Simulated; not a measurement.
**Zr₃Cd₂: single-point calculation**

- system: Zr₃Cd₂ (P2/m, 5 atoms in the cell)
- method: DFT PBEsol, scalar-relativistic, plane waves, PAW, no spin polarisation

The structure derives from an entry of the Crystallography Open Database. It belongs to a series of runs on one base structure; here: shear of c along a, cell held, atoms relaxed: -3.0 %. Figures and captions count atoms from 1; the log counts them from 0 in places.

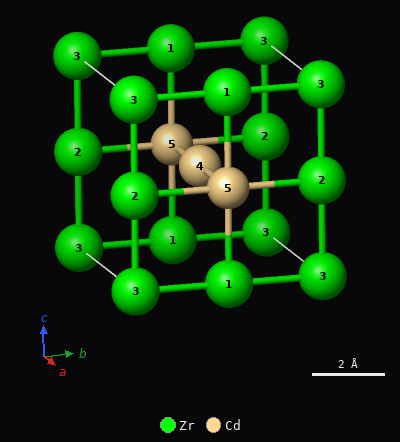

The structure (ball-and-stick view of the cell of the calculation, set on other vectors, seen slightly off an axis; atoms are numbered from 1 in the order of the input). An atom can appear more than once, as a periodic image. Near neighbours in the periodic cell (some may lie outside the picture): Zr has 2 Cd at 2.75 Å and 2 Zr at 2.75 Å; Zr has 4 Zr at 2.75 Å; Cd has 2 Cd at 2.55 Å; Cd has 2 Cd at 2.55 Å and 4 Zr at 2.75 Å.

**Input**
```yaml
crystal:
  lattice:
    - [5.50173764, 0.0, 0.0]
    - [0.0, 5.50173764, 0.0]
    - [-0.152722219, 0.0, 5.0907406348]
  atoms:
    - { symbol: Zr, position: [0.0, 0.5, 0.0] }
    - { symbol: Zr, position: [0.5, 0.0, 0.0] }
    - { symbol: Zr, position: [0.0, 0.0, 0.0] }
    - { symbol: Cd, position: [0.5, 0.5, 0.5] }
    - { symbol: Cd, position: [0.5, 0.5, 0.0] }
basis:
  ecutwfc: 420
kpoints:
  mp_grid: { grid: [8, 8, 8] }
hamiltonian:
  xc: pbesol
scf:
  occupations: { method: gaussian, width: 0.1 }
output:
  forces: true
  stress: true
  eigenvalues: true
```

Machine: 1 thread of Intel Xeon (Sapphire Rapids), 16 GiB of memory available, shared host.

Launch command:
```bash
dft run input.yaml --threads 1 --pin off --max-ram 2560MiB --backend cpu --events-out ev --progress --plain --runs-dir out
```

**Output**
```
Engine: dft, x86_64-unknown-linux-gnu
Pseudopotentials: kind: paw
Pseudopotential: Zr, paw, valence charge 12, recommended cutoff 420 eV (normal), Zr.paw
Pseudopotential: Cd, paw, valence charge 20, recommended cutoff 420 eV (normal), Cd.paw
Functional definition: PBEsol
  exchange = pbesol_x
  correlation = pbesol_c
Crystal: 5 atoms, lattice volume = 154.092 Å³
Basis set: ecut = 420 eV, 3015 PW (Γ), exchange–correlation on 80×80×72 points (8 copies of the dense FFT grid, shifted against one another)
Bands: 46, of which v1, the nominal top of the filled ones, is band 38 counted from 1 (37 counted from 0)
Symmetry: 4 space group operations
Space group: P2/m (ITA 10), of the structure as read, at distance tolerance 5.4e-5 Å
k-points: 170 of 512
Non-local potential: Zr, projectors of the file, l = 0: 3, l = 1: 2, l = 2: 2, l = 3: 2
Non-local potential: Cd, projectors of the file, l = 0: 3, l = 1: 2, l = 2: 2, l = 3: 1
PAW form: soft (Blöchl's): semilocal exchange-correlation on the pseudo side does not see the compensation charge
PAW frozen core: Zr, regenerated for the run's functional, and the local potential with it (the file was generated under x = pbe(κ = 0.804, μ = 0.2195149727645171), c = pbe(β = 0.06672455060314922))
PAW frozen core: Cd, regenerated for the run's functional, and the local potential with it (the file was generated under x = pbe(κ = 0.804, μ = 0.2195149727645171), c = pbe(β = 0.06672455060314922))
PAW one-centre angular grid: Zr, 590 points (default); XC on 64 Gauss nodes
PAW one-centre angular grid: Cd, 590 points (default); XC on 64 Gauss nodes
Initial density: superposition of atomic densities (neutral atoms: chi_scale 0, normalization atom), corrected by the library's trained network
Initial wavefunctions: pseudopotential atomic-orbital guess
Functional: x = pbesol(κ = 0.804, μ = 0.12345679012345678), c = pbesol(β = 0.046)
SCF iter   1: F=—  HF=-28748.093390 eV  |F-HF|=—  |Δ(HF+E_count)|=         —  Δρ=7.97e-3  dr2=2.72e-1  ethr=1.77e-3  ⟨swp⟩=5.7  Hψ=26122  notcnv=0
preconditioner: auto → LDOS  [metal: Δε(μ)=0.003 eV  Ē_g=7.151 eV  σ=0.100 eV  W_gap=0.02  n_scr=30 (ndim 8)  ℏωp=17.9 eV  f_vac=0.057  D(μ)=5.34/eV (n_scr^D=32)  β→1.0]
SCF iter   2: F=—  HF=-28748.042086 eV  |F-HF|=—  |Δ(HF+E_count)|=   5.13e-2  Δρ=4.57e-3  dr2=2.61e-2  ethr=3.59e-4  ⟨swp⟩=2.9  Hψ=14879  notcnv=0  defer=357
SCF iter   3: F=—  HF=-28748.037667 eV  |F-HF|=—  |Δ(HF+E_count)|=   4.42e-3  Δρ=1.96e-3  dr2=6.01e-3  ethr=3.44e-5  ⟨swp⟩=2.0  Hψ=13926  notcnv=0  defer=357
SCF iter   4: F=—  HF=-28748.036472 eV  |F-HF|=—  |Δ(HF+E_count)|=   1.19e-3  Δρ=7.95e-4  dr2=1.06e-3  ethr=7.90e-6  ⟨swp⟩=2.0  Hψ=13481  notcnv=0  defer=357
SCF iter   5: F=—  HF=-28748.036178 eV  |F-HF|=—  |Δ(HF+E_count)|=   2.94e-4  Δρ=1.60e-4  dr2=4.34e-5  ethr=1.39e-6  ⟨swp⟩=2.0  Hψ=10498  notcnv=0  defer=357
SCF iter   6: F=—  HF=-28748.036171 eV  |F-HF|=—  |Δ(HF+E_count)|=   7.45e-6  Δρ=4.20e-5  dr2=2.29e-6  ethr=5.71e-8  ⟨swp⟩=2.0  Hψ=10874  notcnv=0  defer=266
SCF iter   7: F=—  HF=-28748.036171 eV  |F-HF|=—  |Δ(HF+E_count)|=   2.03e-7  Δρ=1.94e-5  dr2=3.86e-7  ethr=3.02e-9  ⟨swp⟩=2.0  Hψ=13769  notcnv=0  defer=266
SCF iter   8: F=-28748.036171 eV  HF=-28748.036171 eV  |F-HF|=1.78e-9  |Δ(HF+E_count)|=   5.33e-8  Δρ=6.36e-6  dr2=3.09e-8  ethr=1.32e-10  ⟨swp⟩=9.4  Hψ=28771  notcnv=0
SCF 1 converged in 8 iterations: F = -28748.036171 eV  dr2 = 3.09e-8
  greatest PAW one-centre occupation: 1.000 electrons in one spin orbital (limit 2), on the Cd atom at site 4 (counted from 0), in its partial waves of l = 0
SCF converged after 8 iterations
Free energy (F): -28748.036171 eV
Harris-Foulkes:  -28748.036171 eV  (|F-HF|=1.78e-9)
Internal energy: -28748.006555 eV  (E = F + TS)
E sigma→0 (E₀):  -28748.021363 eV
Entropy (-TS):   -0.029616 eV (-5.923 meV/atom)
Fermi energy:    9.302260 eV
--- Per-component energies (eV) ---
  E_band       = -1463.828976
  E_kinetic    = 2007.956272
  E_local      = -11851.851433  (includes V_loc(G=0)·N_el)
  E_nonlocal   = 320.382504
  E_hartree    = 5193.873024
  E_xc         = -829.159139
  E_vxc        = -1009.188857  (∫ρ·V_xc dr)
  E_paw        = -16725.238783  (= ΣΔE_a)
  E_vpaw       = -1318.869539  (= ΣTr[D̂ρ^β])
  E_aug_tail   = 0.000097  (compensation charges beyond the density's cutoff)
  E_ewald      = -6865.150177
  E_core_change = 1.181081  (= ΣΔE_core)
  E_smearing   = -0.029616  (= −TS)
  E_closure    = -0.000000  (closes the sum)
  Σ components = -28748.036171   (vs F -28748.036171, Δ=0.00e0)
--- Forces (eV/Å), atoms counted from 1 ---
  atom   1  Zr     0.00000000     0.00000000     0.00000000
  atom   2  Zr    -0.00000000     0.00000000    -0.00000000
  atom   3  Zr     0.00000000     0.00000000    -0.00000000
  atom   4  Cd    -0.00000000     0.00000000     0.00000000
  atom   5  Cd     0.00000000     0.00000000    -0.00000000
  max |Σ_I F_I| component: 6.31e-29 eV/Å
--- Stress (GPa, compression-positive) ---
        0.030134       0.000000      -0.321549
        0.000000       0.003855      -0.000000
       -0.321549      -0.000000      -0.055080
  P = ⅓ Tr σ = -0.0070 GPa (-0.070 kbar)
--- Band table (eV; the first three rows and the last of 170) ---
  k-point 0: bands = ["-93.9995", "-93.3730", "-55.0953", "-55.0689", "-55.0686", "-54.4914", "-54.4307", "-54.4303", "-39.7917", "-39.7372", "-39.1088", "-18.3950", "-18.3943", "-17.9501", "-17.9009", "-17.9001", "-17.8965", "-17.2869", "-16.5516", "-16.5510", "-1.3450", "-0.5010", "-0.4989", "-0.3725", "-0.0974", "0.7746", "0.8248", "1.1402", "1.1558", "1.1573", "2.9486", "7.1246", "7.3370", "7.6875", "8.0406", "8.4579", "8.4621", "9.0327", "9.1755", "9.1833", "10.0110", "10.7015", "10.7702", "10.8106", "12.0251", "12.7406"]
  k-point 1: bands = ["-93.9994", "-93.3731", "-55.0921", "-55.0689", "-55.0686", "-54.4948", "-54.4308", "-54.4303", "-39.7917", "-39.7372", "-39.1088", "-18.3950", "-18.3943", "-17.9505", "-17.9009", "-17.9002", "-17.8967", "-17.2872", "-16.5516", "-16.5510", "-1.2471", "-0.4570", "-0.4542", "-0.3695", "-0.0943", "0.7727", "0.8214", "1.0771", "1.0900", "1.0917", "2.9917", "7.1424", "7.3399", "7.4669", "7.6906", "8.3424", "8.3440", "9.1322", "9.3551", "9.3608", "10.1207", "10.7336", "10.7399", "11.0993", "12.0257", "12.7514"]
  k-point 2: bands = ["-93.9994", "-93.3731", "-55.0842", "-55.0688", "-55.0684", "-54.5032", "-54.4308", "-54.4304", "-39.7917", "-39.7371", "-39.1088", "-18.3949", "-18.3942", "-17.9514", "-17.9009", "-17.9004", "-17.8972", "-17.2878", "-16.5516", "-16.5510", "-0.9710", "-0.3703", "-0.3288", "-0.3250", "-0.0866", "0.7683", "0.8131", "0.8828", "0.9144", "0.9145", "3.1247", "6.4690", "7.1884", "7.3469", "7.6976", "8.1571", "8.1575", "9.3677", "9.7043", "9.7065", "10.4327", "10.6616", "10.6649", "11.5089", "12.0269", "12.7592"]
  k-point 169: bands = ["-93.9993", "-93.3732", "-55.0734", "-55.0688", "-55.0676", "-54.5156", "-54.4309", "-54.4305", "-39.7421", "-39.7401", "-39.1610", "-17.9841", "-17.9091", "-17.9065", "-17.8935", "-17.7409", "-17.6899", "-17.3323", "-17.3091", "-17.3089", "-0.2031", "-0.0341", "-0.0094", "-0.0075", "0.0284", "0.3210", "0.5473", "0.5482", "0.7723", "0.7926", "5.0714", "5.3271", "7.2541", "7.2570", "8.6627", "8.8937", "8.8988", "9.7719", "10.0635", "10.0641", "10.6022", "10.8300", "10.8378", "10.8666", "10.8781", "10.8783"]
```

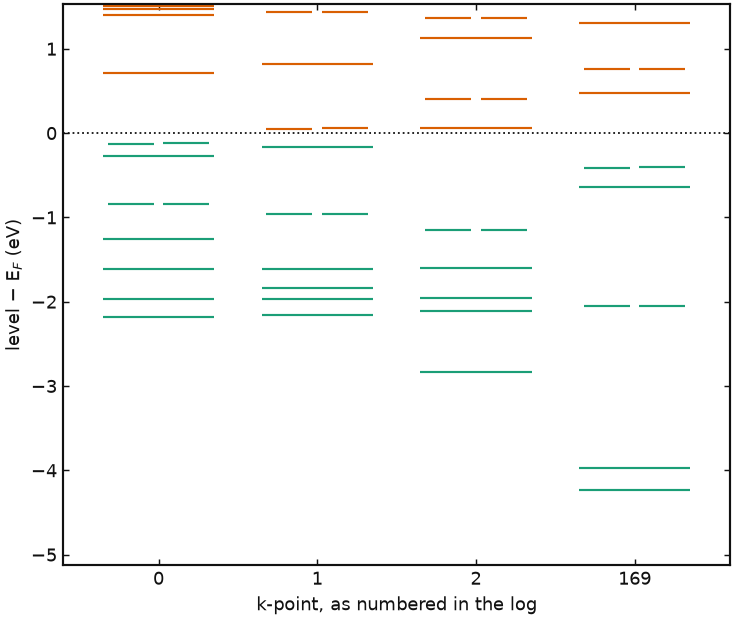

Kohn–Sham levels near the Fermi level (dotted) at the few k-points that the log prints; levels within 0.02 eV of each other stand side by side. The system is metallic on the full mesh.

**Summary**

- outcome: converged
- space group (tolerance 0.01 Å): P2/m (10)
- electrons treated: 76
- free energy: −28748.0362 eV
- Fermi energy: 9.302 eV
- gap on the k-point mesh: none (metallic)
- pressure: −0.01 GPa
- largest force (length of the vector): under 0.001 eV/Å
- wall time: 44 s
- peak memory: 1 GiB
